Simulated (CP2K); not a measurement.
# A series of single points on CoSi2

System: CoSi2 (Fm-3m, 3 atoms in the cell).
Method: Kohn-Sham DFT of a periodic cell, PBEsol, GTH-PBE with UZH-TZVP basis, spin-polarised (CP2K 2026.2).

The 6 runs differ only in the geometry, by an even scaling of the cell at fixed fractional positions. The structure derives from an entry of the Crystallography Open Database.

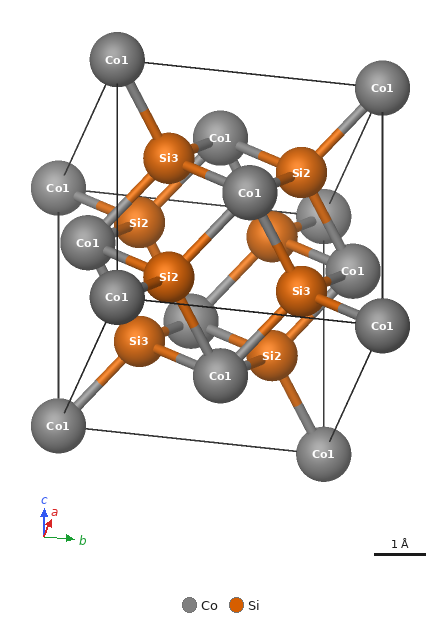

Figure 1. The structure of run 4 (ball-and-stick view of the cell 4 times as large as that of the calculation, set on its symmetry axes, seen at an oblique angle; atoms are numbered from 1 in the order of the input). An atom can appear more than once, as a periodic image.

## Input of run 4
```
&GLOBAL
  PROJECT cosi2_eos
  RUN_TYPE ENERGY_FORCE
  PRINT_LEVEL LOW
&END GLOBAL
&FORCE_EVAL
  METHOD QS
  STRESS_TENSOR ANALYTICAL
  &DFT
    BASIS_SET_FILE_NAME BASIS_MOLOPT_UZH
    POTENTIAL_FILE_NAME POTENTIAL_UZH
    UKS T
    MULTIPLICITY 4
    WFN_RESTART_FILE_NAME previous-RESTART.kp
    &MGRID
      CUTOFF 850
      REL_CUTOFF 60
      NGRIDS 5
    &END MGRID
    &QS
      METHOD GPW
      EPS_DEFAULT 1.0E-9
    &END QS
    &KPOINTS
      SCHEME MONKHORST-PACK 9 9 9
      GAMMA_CENTERED T
      SYMMETRY T
      SYMMETRY_BACKEND SPGLIB
    &END KPOINTS
    &SCF
      SCF_GUESS RESTART
      EPS_SCF 1.0E-6
      MAX_SCF 150
      ADDED_MOS 15 18
      CHOLESKY OFF
      EPS_EIGVAL 1.0E-7
      &DIAGONALIZATION ON
        ALGORITHM STANDARD
      &END DIAGONALIZATION
      &MIXING ON
        METHOD PULAY_MIXING
        ALPHA 0.4
        BETA 1.5
        NBUFFER 6
      &END MIXING
      &SMEAR ON
        METHOD FERMI_DIRAC
        ELECTRONIC_TEMPERATURE 580.23
      &END SMEAR
    &END SCF
    &XC
      &XC_FUNCTIONAL
        &PBE
          PARAMETRIZATION PBESOL
        &END PBE
      &END XC_FUNCTIONAL
    &END XC
    &PRINT
      &KPOINTS ON
      &END KPOINTS
      &MULLIKEN ON
      &END MULLIKEN
      &MO ON
        ENERGIES T
        OCCUPATION_NUMBERS T
        &EACH
          QS_SCF 0
        &END EACH
        ADD_LAST NUMERIC
      &END MO
    &END PRINT
  &END DFT
  &SUBSYS
    &CELL
      ABC 3.8123458690 3.8123458690 3.8123458691
      ALPHA_BETA_GAMMA 59.9999999999 60.0000000004 60.0000000003
      PERIODIC XYZ
    &END CELL
    &COORD
      SCALED
      Co  0.0000000000 0.0000000000 0.0000000000
      Si  0.7500000000 0.7500000000 0.7500000000
      Si  0.2500000000 0.2500000000 0.2500000000
    &END COORD
    &KIND Co
      BASIS_SET TZVP-MOLOPT-PBE-GTH-q17
      POTENTIAL GTH-PBE-q17
      MAGNETIZATION 2.0
    &END KIND
    &KIND Si
      BASIS_SET TZVP-MOLOPT-PBE-GTH-q4
      POTENTIAL GTH-PBE-q4
    &END KIND
    &PRINT
      &ATOMIC_COORDINATES ON
      &END ATOMIC_COORDINATES
      &CELL ON
      &END CELL
      &SYMMETRY ON
      &END SYMMETRY
    &END PRINT
  &END SUBSYS
  &PRINT
    &FORCES ON
    &END FORCES
    &STRESS_TENSOR ON
    &END STRESS_TENSOR
  &END PRINT
&END FORCE_EVAL
```

Command:
```bash
OMP_NUM_THREADS=1 cp2k.psmp -i cosi2_eos.inp -o cosi2_eos.out
```

Run 5 has the same physical settings and fractional positions; its lattice vectors (Å) are:
```
   3.837102    0.000000    0.000000
   1.918551    3.323028    0.000000
   1.918551    1.107676    3.132981
```

## Results, with one run withheld

```tsv
run	volume per atom (Å³)	free energy per atom, from the lowest run given (meV)	pressure (GPa)
1	12.036	15.69	9.52
2	12.292	4.30	4.83
3	12.548	0.00	0.63
4	13.060	9.80	−6.49
5	13.316	?	?
6	13.572	39.96	−12.17
```

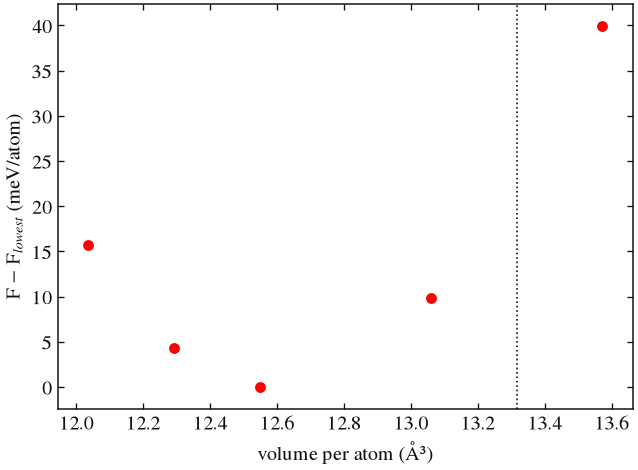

Figure 2. Free energy per atom of the runs given; the dotted line marks run 5.

What should run 5 give?

A cubic polynomial in V^(−2/3) (the Birch–Murnaghan form), fitted to the 5 runs given, misses them by under 0.01 meV per atom. With x = V^(−2/3) − 0.18388 Å⁻², it reads F = 0.33721 − 902.88 x + 4.9449e+05 x² + 6.8946e+05 x³ (meV per atom). At run 5 it gives 22.61 meV per atom, and the run itself gives 22.62. The slope of the fit gives a pressure −dF/dV of −9.49 GPa there, and the run prints −9.49 GPa. The fit has its minimum at 12.589 Å³ per atom, where V d²F/dV² gives 192 GPa: the bulk modulus at this level, since symmetry fixes the shape and the positions.

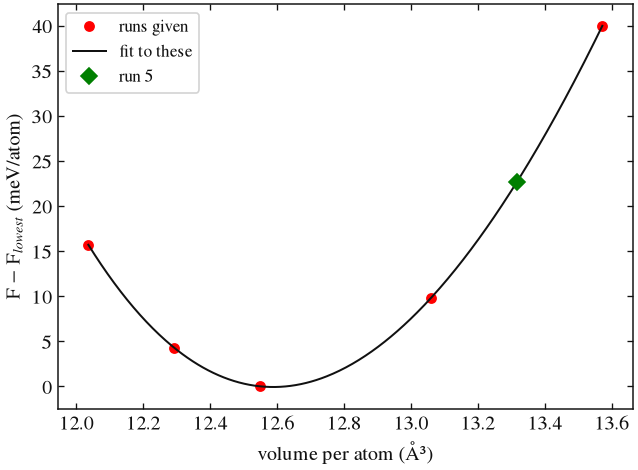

Figure 3. The fit and the withheld run.

## Some lines of the output (run 5)
```
[...]
 CELL| Volume [angstrom^3]:                                            39.948001
 CELL_REF| Volume [angstrom^3]:                                        39.948001
                        Smear method:                                FERMI_DIRAC
  Step     Update method      Time    Convergence         Total energy    Change
  Fermi energy:                                                 0.36637447427521
  Total energy:                                              -153.09745641624687
  Total energy (extrapolated to T->0):                       -153.09726289277486
 MO| E(Fermi):            0.366374 a.u.          9.969556 eV
```

Cost: 6 timed runs behind this (PBEsol single point; inputs of 3 atoms) took 71 to 84 s of wall time each (median 75 s), on one thread of AMD EPYC 9R45 (Zen 5). The hosts were shared, so the times are rough.
